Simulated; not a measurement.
Single-point calculation, with input and output: Al2Ru

- system: Al2Ru (I4/mmm, 3 atoms in the cell)
- method: DFT r2SCAN, scalar-relativistic, plane waves, PAW, no spin polarisation

The structure derives from a Materials Project entry. It belongs to a series of runs on one base structure; here: the database's cell and atoms. Figures and captions count atoms from 1; the log counts them from 0 in places.

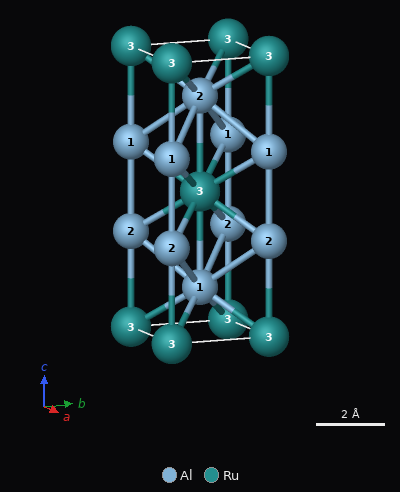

Figure 1. The structure as given in the input (ball-and-stick view of the cell 2 times as large as that of the calculation, set on its symmetry axes, seen slightly off an axis; atoms are numbered from 1 in the order of the input).

### Input file
```yaml
crystal:
  lattice:
    - [-1.56042162, 1.56042162, 4.22180559]
    - [1.56042162, -1.56042162, 4.22180559]
    - [1.56042162, 1.56042162, -4.22180559]
  atoms:
    - { symbol: Al, position: [0.65920219, 0.65920219, 0.0] }
    - { symbol: Al, position: [0.34079781, 0.34079781, 0.0] }
    - { symbol: Ru, position: [0.0, 0.0, 0.0] }
basis:
  ecutwfc: 500
kpoints:
  mp_grid: { grid: [18, 18, 18] }
hamiltonian:
  xc: r2scan
scf:
  occupations: { method: gaussian, width: 0.1 }
output:
  forces: true
  stress: true
  eigenvalues: true
  populations: true
```

Run as:
```bash
dft run input.yaml --threads 1 --pin off --max-ram 2560MiB --backend cpu --events-out ev --progress --plain --runs-dir out
```

### Log
```
basis.fft_grid_basis auto: the FFT boxes are laid along the combinations [[1, 0, 1], [0, 1, 1], [0, 0, 1]] of the cell's own vectors, 3.121, 3.121 and 4.764 Å long. The dense box has 24×24×36 points. Along the cell's own vectors, as sized, it would have 36×36×36, 2.25 times as many. Of the 16 symmetry operations that the crystal satisfies within crystal.symmetry.tolerance (time reversal apart; of a slab, those that keep its plane) the dense box along the cell's own vectors carries 16, and the one as laid loses 12 of those. basis.fft_grid_basis: typed keeps the cell's own vectors: state it where this run's energies or levels are differenced outside the engine with another run's, or held beside a run that keeps those vectors.
Engine: dft, x86_64-unknown-linux-gnu
Pseudopotentials: kind: paw
Pseudopotential: Al, paw, valence charge 3, recommended cutoff 500 eV (meta_gga), Al.paw
Pseudopotential: Ru, paw, valence charge 16, recommended cutoff 500 eV (meta_gga), Ru.paw
Functional definition: r2SCAN
  parameter k0 = 0.174
  parameter k1 = 0.065
  parameter a1 = 4.9479
  exchange = r2scan_x(k0 = k0, k1 = k1, a1 = a1)
  correlation = r2scan_c
Crystal: 3 atoms, lattice volume = 41.119 Å³
Basis set: ecut = 500 eV, 1047 PW (Γ), FFT grids on a1+a3, a2+a3, a3, exchange–correlation on 96×96×144 points (64 copies of the dense FFT grid, shifted against one another)
Bands: 15, of which v1, the nominal top of the filled ones, is band 11 counted from 1 (10 counted from 0)
Symmetry: 16 space group operations
Space group: I4/mmm (ITA 139), of the structure as read, at distance tolerance 3.5e-5 Å
k-points: 480 of 5832
Non-local potential: Al, projectors of the file, l = 0: 2, l = 1: 2, l = 2: 1
Non-local potential: Ru, projectors of the file, l = 0: 3, l = 1: 2, l = 2: 2, l = 3: 1
PAW form: soft (Blöchl's): semilocal exchange-correlation on the pseudo side does not see the compensation charge
PAW frozen core: Al, regenerated for the run's functional (the file was generated under x = pbe(κ = 0.804, μ = 0.2195149727645171), c = pbe(β = 0.06672455060314922))
PAW frozen core: Ru, regenerated for the run's functional (the file was generated under x = pbe(κ = 0.804, μ = 0.2195149727645171), c = pbe(β = 0.06672455060314922))
PAW one-centre angular grid: Al, 302 points (default); XC on 160 Gauss nodes
PAW one-centre angular grid: Ru, 590 points (default); XC on 160 Gauss nodes
Initial density: superposition of atomic densities (neutral atoms: chi_scale 0, normalization atom), corrected by the library's trained network
Initial wavefunctions: pseudopotential atomic-orbital guess
Functional: x = r2scan, c = r2scan; τ floored in thin density (d = 2e-4 eV/Å³)
SCF iter   1: F=—  HF=-6973.751829 eV  |F-HF|=—  |Δ(HF+E_count)|=         —  Δρ=8.66e-3  dr2=1.71e-2  dr2_τ=3.64e-2  ethr=1.77e-3  ⟨swp⟩=5.2  Hψ=39533  notcnv=0
preconditioner: auto → none  [insulator: Δε(μ)=0.108 eV  Ē_g=7.796 eV  σ=0.100 eV  W_gap=0.55  n_scr=10 (ndim 8)  ℏωp=21.7 eV  f_vac=0.000  D(μ)=0.08/eV (n_scr^D=0)  ε∞_Penn≈8.7]
SCF iter   2: F=—  HF=-6973.774942 eV  |F-HF|=—  |Δ(HF+E_count)|=   2.31e-2  Δρ=4.18e-3  dr2=6.86e-3  dr2_τ=4.59e-4  ethr=7.76e-5  ⟨swp⟩=2.0  Hψ=16960  notcnv=0
SCF iter   3: F=—  HF=-6973.776607 eV  |F-HF|=—  |Δ(HF+E_count)|=   1.67e-3  Δρ=5.22e-3  dr2=1.68e-2  dr2_τ=1.20e-3  ethr=3.12e-5  ⟨swp⟩=2.0  Hψ=10618  notcnv=0  recentre
SCF iter   4: F=—  HF=-6973.773859 eV  |F-HF|=—  |Δ(HF+E_count)|=   2.75e-3  Δρ=6.99e-4  dr2=7.52e-5  dr2_τ=9.90e-6  ethr=3.12e-5  ⟨swp⟩=2.5  Hψ=11380  notcnv=0
SCF iter   5: F=—  HF=-6973.773857 eV  |F-HF|=—  |Δ(HF+E_count)|=   1.13e-6  Δρ=2.35e-4  dr2=7.22e-6  dr2_τ=7.01e-7  ethr=3.42e-7  ⟨swp⟩=2.5  Hψ=12471  notcnv=0
SCF iter   6: F=-6973.773861 eV  HF=-6973.773861 eV  |F-HF|=5.60e-8  |Δ(HF+E_count)|=   3.50e-6  Δρ=2.52e-5  dr2=9.88e-8  dr2_τ=1.38e-8  ethr=4.55e-10  ⟨swp⟩=3.8  Hψ=38028  notcnv=0
SCF 1 converged in 6 iterations: F = -6973.773861 eV  dr2 = 9.88e-8
  greatest PAW one-centre occupation: 0.997 electrons in one spin orbital (limit 2), on the Ru atom at site 2 (counted from 0), in its partial waves of l = 1
SCF converged after 6 iterations
Free energy (F): -6973.773861 eV
Harris-Foulkes:  -6973.773861 eV  (|F-HF|=5.60e-8)
Internal energy: -6973.773364 eV  (E = F + TS)
E sigma→0 (E₀):  -6973.773612 eV
Entropy (-TS):   -0.000497 eV (-0.166 meV/atom)
Fermi energy:    14.115924 eV
--- Per-component energies (eV) ---
  E_band       = -161.330554
  E_kinetic    = 566.743979
  E_local      = -2142.687548  (includes V_loc(G=0)·N_el)
  E_nonlocal   = 362.380553
  E_hartree    = 800.249135
  E_xc         = -260.662575
  E_vxc        = -333.843726  (∫ρ·V_xc dr)
  E_paw        = -4425.982215  (= ΣΔE_a)
  E_vpaw       = -236.199946  (= ΣTr[D̂ρ^β])
  E_aug_tail   = 0.000085  (compensation charges beyond the density's cutoff)
  E_vtau       = 21.781666  (kinetic-family band-sum trace: ∫τ·v_τ [+ j·A + Jᵃ·Aᵃ] dr)
  E_ewald      = -1873.383606
  E_core_change = -0.431172  (= ΣΔE_core)
  E_smearing   = -0.000497  (= −TS)
  E_closure    = -0.000000  (closes the sum)
  Σ components = -6973.773861   (vs F -6973.773861, Δ=0.00e0)
--- Forces (eV/Å), atoms counted from 1 ---
  atom   1  Al     0.00000000     0.00000000    -0.01841696
  atom   2  Al     0.00000000    -0.00000000     0.01841696
  atom   3  Ru     0.00000000     0.00000000     0.00000000
  max |Σ_I F_I| component: 3.47e-18 eV/Å
--- Stress (GPa, compression-positive) ---
        0.160633       0.000000       0.000000
        0.000000       0.160633       0.000000
       -0.000000      -0.000000       0.041732
  P = ⅓ Tr σ = 0.1210 GPa (1.210 kbar)
--- Band table (eV; the first three rows and the last of 480) ---
  k-point 0: bands = ["-60.7329", "-29.9699", "-29.9699", "-29.8961", "2.5259", "8.3343", "10.1562", "11.9074", "11.9074", "12.0113", "12.9433", "16.6257", "18.8344", "20.5529", "20.5529"]
  k-point 1: bands = ["-60.7323", "-29.9741", "-29.9738", "-29.8952", "2.6334", "8.4284", "10.2013", "11.3802", "11.7617", "12.6152", "12.8073", "16.6023", "18.4466", "20.0318", "20.3723"]
  k-point 2: bands = ["-60.7306", "-29.9861", "-29.9850", "-29.8926", "2.9521", "8.6981", "10.3380", "10.9083", "11.3688", "12.4195", "13.2918", "16.5529", "17.8654", "19.0547", "20.0128"]
  k-point 479: bands = ["-60.7329", "-29.9700", "-29.9700", "-29.8989", "4.4544", "5.1729", "9.9720", "11.3319", "12.3548", "12.3548", "12.9692", "17.4557", "17.4557", "20.5816", "20.9726"]
--- Löwdin populations: 3 sites ---
  site symbol       q [e]
     0     Al      2.9382
     1     Al      2.9382
     2     Ru     15.9776
  spilling = 0.006634 (of n_electrons = 22.000000)
```

### File populations.tsv
```
# site	symbol	l	j	q
# orbitals = lowdin
# n_electrons = 22.000000
# spilling = 0.006634
0	Al	0_3S	-	0.753020
0	Al	1_3P	-	2.185220
1	Al	0_3S	-	0.753020
1	Al	1_3P	-	2.185220
2	Ru	0_4S	-	1.911624
2	Ru	0_5S	-	0.455818
2	Ru	1_4P	-	5.983101
2	Ru	2_4D	-	7.627031
```

### Key numbers

```json
{"quantity": "outcome", "value": "converged"}
{"quantity": "space group (tolerance 0.01 Å)", "value": "I4/mmm (139)"}
{"quantity": "electrons treated", "value": "22"}
{"quantity": "free energy", "value": "−6973.7739 eV"}
{"quantity": "Fermi energy", "value": "14.116 eV"}
{"quantity": "gap on the k-point mesh", "value": "none (metallic)"}
{"quantity": "pressure", "value": "0.12 GPa"}
{"quantity": "largest force (length of the vector)", "value": "0.018 eV/Å"}
{"quantity": "hardware", "value": "1 thread of Intel Xeon @ 2.50GHz (Skylake/Cascade Lake), 32 GiB of memory available, shared host"}
{"quantity": "wall time", "value": "52 s"}
{"quantity": "peak memory", "value": "0.69 GiB"}
```
